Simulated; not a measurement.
# SbAs: a two-dimensional strain map, part 3 of 3

The task, for SbAs: map the energy over biaxial and axial strain.

DFT r2SCAN, scalar-relativistic, plane waves, PAW.

## Step 21: p = 0.025, q = 0.050

Contents of input.yaml:

```yaml
crystal:
  lattice:
    - [2.063067582, 1.1911126238, 3.7929465]
    - [-2.063067582, 1.1911126238, 3.7929465]
    - [0.0, -2.3822252477, 3.7929465]
  atoms:
    - { symbol: Sb, position: [0.5, 0.5, 0.5] }
    - { symbol: As, position: [0.0, 0.0, 0.0] }
basis:
  ecutwfc: 500
kpoints:
  mp_grid: { grid: [12, 12, 12] }
hamiltonian:
  xc: r2scan
scf:
  occupations: { method: gaussian, width: 0.15 }
output:
  forces: true
  stress: true
  eigenvalues: true
```

Run with:

```console
$ dft run input.yaml --threads 1 --pin off --max-ram 2560MiB --backend cpu --events-out ev --progress --plain --runs-dir out
```

The log of the run, shortened:

```text
[...]
SCF converged after 7 iterations
Free energy (F): -11363.287922 eV
[...]
E sigma→0 (E₀):  -11363.282880 eV
Entropy (-TS):   -0.010085 eV (-5.042 meV/atom)
Fermi energy:    8.698783 eV
[...]
--- Forces (eV/Å), atoms counted from 1 ---
  atom   1  Sb     0.00000000     0.00000000     0.00000000
  atom   2  As    -0.00000000     0.00000000    -0.00000000
[...]
--- Stress (GPa, compression-positive) ---
       -5.518544      -0.000000      -0.000000
       -0.000000      -5.518544       0.000000
       -0.000000       0.000000     -11.306815
  P = ⅓ Tr σ = -7.4480 GPa (-74.480 kbar)
--- Band table (eV; the first three rows and the last of 189) ---
  k-point 0: bands = ["-27.6610", "-27.6561", "-27.6561", "-27.6322", "-27.6322", "-21.3429", "-21.3376", "-21.3376", "-21.3361", "-21.3361", "-4.4953", "2.9657", "6.1524", "7.5415", "7.5415", "12.0823", "12.0823", "12.7068", "13.9839"]
[...]
```

Run time: 30 s. Hardware: 1 thread of Arm Neoverse V1, shared host; peak memory 0.69 GiB.

## Step 22: Point p = 0.050, q = -0.025

Edit input.yaml of step 21 so:

```diff
@@ -2,5 +2,5 @@
   lattice:
-    - [2.063067582, 1.1911126238, 3.7929465]
-    - [-2.063067582, 1.1911126238, 3.7929465]
-    - [0.0, -2.3822252477, 3.7929465]
+    - [2.1133863035, 1.2201641512, 3.52202175]
+    - [-2.1133863035, 1.2201641512, 3.52202175]
+    - [0.0, -2.4403283025, 3.52202175]
   atoms:
```

Run with:

```console
$ dft run input.yaml --threads 1 --pin off --max-ram 2560MiB --backend cpu --events-out ev --progress --plain --runs-dir out
```

The log of the run, shortened:

```text
[...]
SCF converged after 7 iterations
Free energy (F): -11363.422480 eV
[...]
E sigma→0 (E₀):  -11363.417346 eV
Entropy (-TS):   -0.010267 eV (-5.133 meV/atom)
Fermi energy:    9.149635 eV
[...]
--- Forces (eV/Å), atoms counted from 1 ---
  atom   1  Sb    -0.00000000     0.00000000     0.00000000
  atom   2  As     0.00000000     0.00000000     0.00000000
[...]
--- Stress (GPa, compression-positive) ---
       -5.896896       0.000000      -0.000000
        0.000000      -5.896896       0.000000
       -0.000000       0.000000      -6.738630
  P = ⅓ Tr σ = -6.1775 GPa (-61.775 kbar)
--- Band table (eV; the first three rows and the last of 189) ---
  k-point 0: bands = ["-27.2628", "-27.2628", "-27.2601", "-27.2555", "-27.2555", "-20.9744", "-20.9738", "-20.9738", "-20.9713", "-20.9713", "-4.3241", "3.6529", "7.2119", "7.4461", "7.4461", "12.6618", "12.6618", "12.7719", "14.8750"]
[...]
```

It took 29 s on 1 thread of Arm Neoverse V1, shared host; peak memory 0.61 GiB.

## Step 23: At p = 0.050, q = 0.025

Edit input.yaml of step 22 so:

```diff
@@ -2,5 +2,5 @@
   lattice:
-    - [2.1133863035, 1.2201641512, 3.52202175]
-    - [-2.1133863035, 1.2201641512, 3.52202175]
-    - [0.0, -2.4403283025, 3.52202175]
+    - [2.1133863035, 1.2201641512, 3.70263825]
+    - [-2.1133863035, 1.2201641512, 3.70263825]
+    - [0.0, -2.4403283025, 3.70263825]
   atoms:
```

Run with:

```console
$ dft run input.yaml --threads 1 --pin off --max-ram 2560MiB --backend cpu --events-out ev --progress --plain --runs-dir out
```

The log of the run, shortened:

```text
Warning: RAYON_NUM_THREADS=1 ignored (pool sized by the plan → 1); use --threads N
[...]
[... 4 set-up lines as earlier in the session ...]
[...]
Crystal: 2 atoms, lattice volume = 57.287 Å³
[...]
--- Stress (GPa, compression-positive) ---
       -7.058778      -0.000000      -0.000000
        0.000000      -7.058778       0.000000
       -0.000000       0.000000     -10.350875
  P = ⅓ Tr σ = -8.1561 GPa (-81.561 kbar)
--- Band table (eV; the first three rows and the last of 189) ---
  k-point 0: bands = ["-27.9650", "-27.9630", "-27.9630", "-27.9479", "-27.9479", "-21.6750", "-21.6721", "-21.6721", "-21.6695", "-21.6695", "-4.6747", "2.6027", "6.2315", "7.0179", "7.0179", "11.7007", "11.7007", "12.0713", "13.8927"]
[...]
```

Run time: 32 s. Hardware: 1 thread of Arm Neoverse V1, shared host; peak memory 0.69 GiB.

## Step 24: Point p = -0.025, q = -0.025

Edit input.yaml of step 23 so:

```diff
@@ -2,5 +2,5 @@
   lattice:
-    - [2.1133863035, 1.2201641512, 3.70263825]
-    - [-2.1133863035, 1.2201641512, 3.70263825]
-    - [0.0, -2.4403283025, 3.70263825]
+    - [1.962430139, 1.133009569, 3.52202175]
+    - [-1.962430139, 1.133009569, 3.52202175]
+    - [0.0, -2.266019138, 3.52202175]
   atoms:
```

Run with:

```console
$ dft run input.yaml --threads 1 --pin off --max-ram 2560MiB --backend cpu --events-out ev --progress --plain --runs-dir out
```

The log of the run, shortened:

```text
[...]
SCF converged after 7 iterations
Free energy (F): -11363.489574 eV
[...]
E sigma→0 (E₀):  -11363.485035 eV
Entropy (-TS):   -0.009077 eV (-4.539 meV/atom)
Fermi energy:    11.499560 eV
[...]
--- Forces (eV/Å), atoms counted from 1 ---
  atom   1  Sb     0.00000000     0.00000000     0.00000000
  atom   2  As    -0.00000000     0.00000000     0.00000000
[...]
--- Stress (GPa, compression-positive) ---
        4.320567      -0.000000      -0.000000
        0.000000       4.320567       0.000000
       -0.000000       0.000000       0.047574
  P = ⅓ Tr σ = 2.8962 GPa (28.962 kbar)
--- Band table (eV; the first three rows and the last of 189) ---
  k-point 0: bands = ["-25.0882", "-25.0882", "-25.0880", "-25.0644", "-25.0644", "-18.7195", "-18.7160", "-18.7160", "-18.7124", "-18.7124", "-3.1918", "6.7999", "8.5364", "9.8699", "9.8699", "15.4572", "15.4572", "15.9781", "16.4981"]
[...]
```

It took 22 s on 1 thread of Arm Neoverse V1, shared host; peak memory 0.59 GiB.

## Step 25: p = -0.025, q = 0.025

Edit input.yaml of step 24 so:

```diff
@@ -2,5 +2,5 @@
   lattice:
-    - [1.962430139, 1.133009569, 3.52202175]
-    - [-1.962430139, 1.133009569, 3.52202175]
-    - [0.0, -2.266019138, 3.52202175]
+    - [1.962430139, 1.133009569, 3.70263825]
+    - [-1.962430139, 1.133009569, 3.70263825]
+    - [0.0, -2.266019138, 3.70263825]
   atoms:
```

Run with:

```console
$ dft run input.yaml --threads 1 --pin off --max-ram 2560MiB --backend cpu --events-out ev --progress --plain --runs-dir out
```

The log of the run, shortened:

```text
Warning: RAYON_NUM_THREADS=1 ignored (pool sized by the plan → 1); use --threads N
[...]
[... 4 set-up lines as earlier in the session ...]
[...]
Crystal: 2 atoms, lattice volume = 49.396 Å³
[...]
--- Stress (GPa, compression-positive) ---
        1.283038       0.000000       0.000000
        0.000000       1.283038      -0.000000
       -0.000000      -0.000000      -6.169441
  P = ⅓ Tr σ = -1.2011 GPa (-12.011 kbar)
--- Band table (eV; the first three rows and the last of 189) ---
  k-point 0: bands = ["-25.8734", "-25.8687", "-25.8687", "-25.8378", "-25.8378", "-19.5239", "-19.5182", "-19.5182", "-19.5150", "-19.5150", "-3.5684", "5.4523", "7.4387", "9.4039", "9.4039", "14.4190", "14.4190", "15.2012", "15.6130"]
[...]
```

Wall time 22 s (1 thread of Arm Neoverse V1, shared host); peak memory 0.6 GiB.

## Step 26: Point p = 0.025, q = -0.025

Edit input.yaml of step 25 so:

```diff
@@ -2,5 +2,5 @@
   lattice:
-    - [1.962430139, 1.133009569, 3.70263825]
-    - [-1.962430139, 1.133009569, 3.70263825]
-    - [0.0, -2.266019138, 3.70263825]
+    - [2.063067582, 1.1911126238, 3.52202175]
+    - [-2.063067582, 1.1911126238, 3.52202175]
+    - [0.0, -2.3822252477, 3.52202175]
   atoms:
@@ -20 +20,5 @@
   eigenvalues: true
+  write_density: true
+  write_potential: true
+  elf: true
+  volumetric_format: npy
```

Run with:

```console
$ dft run input.yaml --threads 1 --pin off --max-ram 2560MiB --backend cpu --events-out ev --progress --plain --runs-dir out
```

The log of the run, shortened:

```text
[...]
SCF converged after 7 iterations
Free energy (F): -11363.496446 eV
[...]
E sigma→0 (E₀):  -11363.491235 eV
Entropy (-TS):   -0.010422 eV (-5.211 meV/atom)
Fermi energy:    9.889580 eV
[...]
--- Forces (eV/Å), atoms counted from 1 ---
  atom   1  Sb     0.00000000     0.00000000     0.00000000
  atom   2  As     0.00000000     0.00000000     0.00000000
[...]
--- Stress (GPa, compression-positive) ---
       -3.238561      -0.000000       0.000000
       -0.000000      -3.238561       0.000000
        0.000000       0.000000      -5.146581
  P = ⅓ Tr σ = -3.8746 GPa (-38.746 kbar)
--- Band table (eV; the first three rows and the last of 189) ---
  k-point 0: bands = ["-26.5828", "-26.5828", "-26.5812", "-26.5703", "-26.5703", "-20.2689", "-20.2671", "-20.2671", "-20.2658", "-20.2658", "-3.9694", "4.6481", "7.6359", "8.1840", "8.1840", "13.5230", "13.5230", "13.7670", "15.3443"]
[...]
```

It took 33 s on 1 thread of Arm Neoverse V1, shared host; peak memory 0.6 GiB.

The maps below are laid out on this run's own conventional cell (a, b, c = 4.126, 4.126, 10.566 Å).

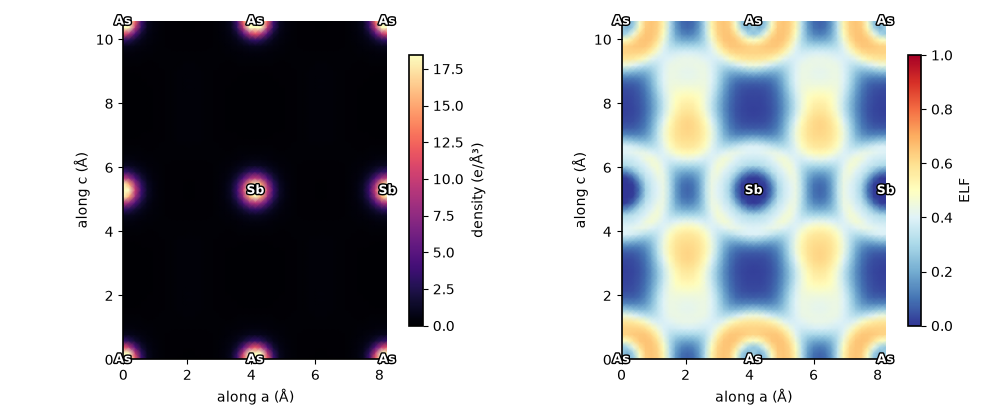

Density (left) and ELF (right) in a lattice plane of the grid's cell (edges 4.13 and 10.57 Å, at 0.000 of the third edge), which holds Sb and As. Only atoms in the plane are labelled; the density scale stops at 18.44 e/Å³. Both are smooth fields of the valence electrons: close to the nuclei they are not physical.

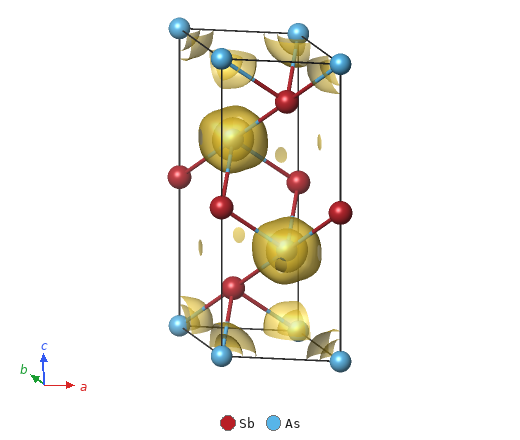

Surface of ELF = 0.61, drawn in one cell.

Maxima of ELF outside the ion cores: 0.67 in the shell around As, 1.0 Å from As.

## Step 27: At p = 0.025, q = 0.025

Contents of input.yaml:

```yaml
crystal:
  lattice:
    - [2.063067582, 1.1911126238, 3.70263825]
    - [-2.063067582, 1.1911126238, 3.70263825]
    - [0.0, -2.3822252477, 3.70263825]
  atoms:
    - { symbol: Sb, position: [0.5, 0.5, 0.5] }
    - { symbol: As, position: [0.0, 0.0, 0.0] }
basis:
  ecutwfc: 500
kpoints:
  mp_grid: { grid: [12, 12, 12] }
hamiltonian:
  xc: r2scan
scf:
  occupations: { method: gaussian, width: 0.15 }
output:
  forces: true
  stress: true
  eigenvalues: true
```

Run with:

```console
$ dft run input.yaml --threads 1 --pin off --max-ram 2560MiB --backend cpu --events-out ev --progress --plain --runs-dir out
```

The log of the run, shortened:

```text
[...]
SCF converged after 7 iterations
Free energy (F): -11363.374257 eV
[...]
E sigma→0 (E₀):  -11363.369182 eV
Entropy (-TS):   -0.010150 eV (-5.075 meV/atom)
Fermi energy:    9.072873 eV
[...]
--- Forces (eV/Å), atoms counted from 1 ---
  atom   1  Sb     0.00000000    -0.00000000     0.00000000
  atom   2  As    -0.00000000     0.00000000     0.00000000
[...]
--- Stress (GPa, compression-positive) ---
       -4.932612       0.000000      -0.000000
        0.000000      -4.932612       0.000000
       -0.000000       0.000000      -9.433959
  P = ⅓ Tr σ = -6.4331 GPa (-64.331 kbar)
--- Band table (eV; the first three rows and the last of 189) ---
  k-point 0: bands = ["-27.3165", "-27.3135", "-27.3135", "-27.2931", "-27.2931", "-21.0008", "-20.9962", "-20.9962", "-20.9949", "-20.9949", "-4.3287", "3.5093", "6.6152", "7.7429", "7.7429", "12.5359", "12.5359", "13.0415", "14.3882"]
[...]
```

Run time: 28 s. Hardware: 1 thread of Arm Neoverse V1, shared host; peak memory 0.68 GiB.

## Step 28: The scan collected

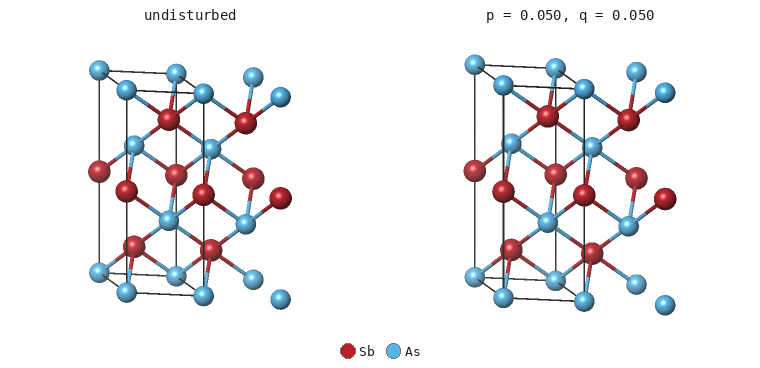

The undisturbed cell and the costliest point of the scan, at one scale, with neighbouring cells.

Energy above the undisturbed cell in meV/atom; points alike by symmetry are filled in, and a dash was not computed:

| p \ q | -0.050 | -0.025 | 0.000 | 0.025 | 0.050 |
| --- | --- | --- | --- | --- | --- |
| -0.050 | 71.6 | 49.9 | 42.9 | 49.2 | 66.5 |
| -0.025 | 5.9 | -0.8 | 5.2 | 22.8 | 51.1 |
| 0.000 | -23.0 | -17.0 | 0.0 | 27.1 | 63.6 |
| 0.025 | -20.7 | -4.2 | 21.9 | 56.9 | 100.1 |
| 0.050 | 7.6 | 32.8 | 66.3 | 107.7 | 156.3 |

Pressure in GPa:

```csv
p \ q,-0.050,-0.025,0.000,0.025,0.050
-0.050,10.8,7.7,5.0,2.6,0.5
-0.025,5.4,2.9,0.7,-1.2,-2.8
0.000,1.1,-0.9,-2.6,-4.2,-5.5
0.025,-2.3,-3.9,-5.2,-6.4,-7.4
0.050,-5.0,-6.2,-7.2,-8.2,-8.9
```

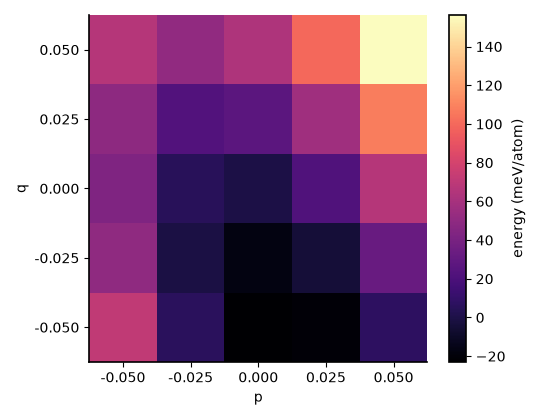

The energy map; blank cells were not computed.

## Step 29: Results

The summary covers parts 1 to 3.

```
                         quantity                                      value
                    highest point  156.3 meV/atom at (p, q) = (0.050, 0.050)
lowest point away from the origin          -23.0 meV/atom at (0.000, -0.050)
```

**Reading.** Of the points run, the lowest is (0.000, -0.050), 23.0 meV/atom below the undisturbed cell, which was taken as given and not relaxed at this level. At |p| = |q| = 0.050, points where p and q have the same sign cost 113.9 meV/atom on average, those of opposite sign 37.1: stretching in the plane is cheaper with a contraction along z. Spin-orbit coupling is left out for Sb.
